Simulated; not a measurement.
# A sum rule for ZnS

ZnS (space group F4̄3m, No. 216), a = 5.404 Å. The response was computed with PBE, for independent particles, on a mesh of 8 × 8 × 8 k-points, with Gaussian lines of 0.17 eV full width.

All transitions between bands add to the electrons' share of the dielectric constant, ε∞, each weighted by the inverse of its energy.

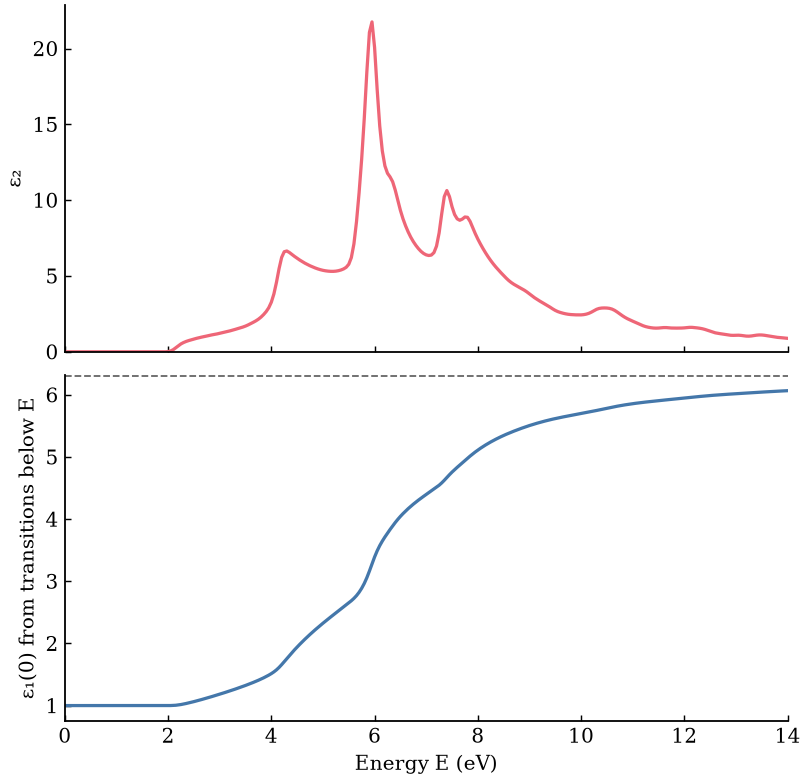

The lower curve adds up the transitions by ε₁(0) = 1 + (2/π) ∫ ε₂(E)/E dE, from zero to the energy on the axis. The dashed line marks where the run's own curve of ε₁ starts, 6.30. Half of what exceeds 1 is reached at 6.2 eV; transitions above 8 eV add 1.19. The integral ends at 6.07, so a small part comes from transitions beyond the plot. Weighted with E instead of 1/E, the same integral counts electrons: up to 14 eV it comes to 6.6 electrons for each ZnS.

Local fields, left out here, as a rule lower ε∞. Excitons are missing, so measured absorption is stronger near its onset. Since PBE tends to underestimate gaps, a measured ε∞ is probably lower.

The run (SCF and optical response, PBE, ZnS, 2 atoms, k-mesh 8×8×8, cutoff 420 eV, dense mesh 8×8×8) took 7 s on 4 threads of Intel Xeon at 2.50GHz (Skylake/Cascade Lake), shared host.
